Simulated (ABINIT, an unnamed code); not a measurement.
SiC (F-43m), treated twice.

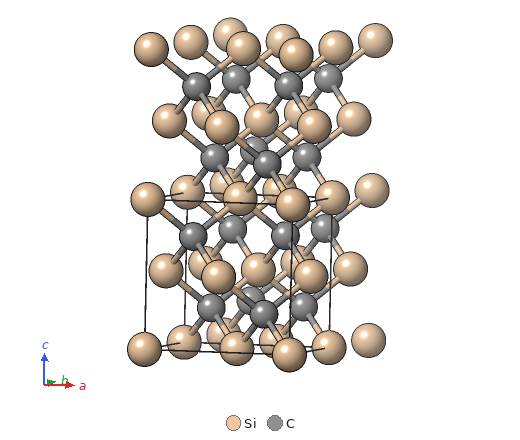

The structure (silicon light orange, carbon grey). Bonds to atoms that aren't drawn are left out. 1×2×2 conventional cells are drawn. Some periodic images of atoms are drawn too.

```
Si C
1.0
     0.00000    2.17900    2.17900
     2.17900    0.00000    2.17900
     2.17900    2.17900    0.00000
Si C
1 1
Direct
  0.00000 0.00000 0.00000
  0.25000 0.25000 0.25000
```

The cell and positions come from the Crystallography Open Database and are kept as given unless a step says otherwise.

The first (ABINIT, G0W0 on PBE, norm-conserving files, 8×8×8 mesh, 157 bands, screening to 283 eV, Godby-Needs plasmon pole) moved the gap on the mesh from 1.36 eV to 2.13 eV.

Q: What gap does the second give (ABINIT, G0W0 on PBE, norm-conserving files, 8×8×8 mesh, 157 bands, screening to 283 eV, von der Linden-Horsch plasmon pole)?

2.12 eV, that is −0.01 eV from the first. These two treatments agree here; that need not hold for other pole counts or grids.

In the G0W0 run levels were corrected at 2 k points alone, so a gap called «on the mesh» is the least over those, and an edge elsewhere would be missed.

Wall times in the study that this comes from, which may hold more runs than are used here (ABINIT, PBE, SiC, 2 atoms, k-mesh 8×8×8, cutoff 37 Ha), all on 8 MPI ranks of Intel Xeon at 2.80GHz (Skylake/Cascade Lake), shared host:

| run | bands | screening cutoff | frequencies | runs | wall time |
| --- | --- | --- | --- | --- | --- |
| SCF | – | – | – | 1 | 5.3 s |
| states at fixed density | 387 | – | – | 1 | 13 s |
| screening | 157 | 10.4 Ha | plasmon pole | 1 | 2.9 min |
| G0W0 self-energy | 157 | 10.4 Ha | plasmon pole | 2 | 12 to 25 s each |

Each time is that of one step. Some steps read the files of earlier runs, which need not all be listed here.

[Paths, hosts, dates, memory and timing lines, banners, echoed tables and standing remarks are left out of the program output.]

[Logs are printed without paths, hosts, clocks, repeated set-up lines and the standing remarks that a program may print on its own settings, such as how far it seeks lower states.]

[Runs of the session that timed out or met a known fault of the program may be left out.]

[Hosts, paths, dates, database ids (printed as entryN), source tags and the programs' standing remarks are cut or masked in the printed files.]

[G0W0 gaps are taken among the corrected bands and points alone; a level outside them can change the order at an edge.]

[Where the unnamed code stands beside ABINIT at settings called matched, ABINIT's density can come from a denser mesh and the files from another edition; pairs whose starting gaps differed by over 0.03 eV were left out, so agreement reads better than it is.]
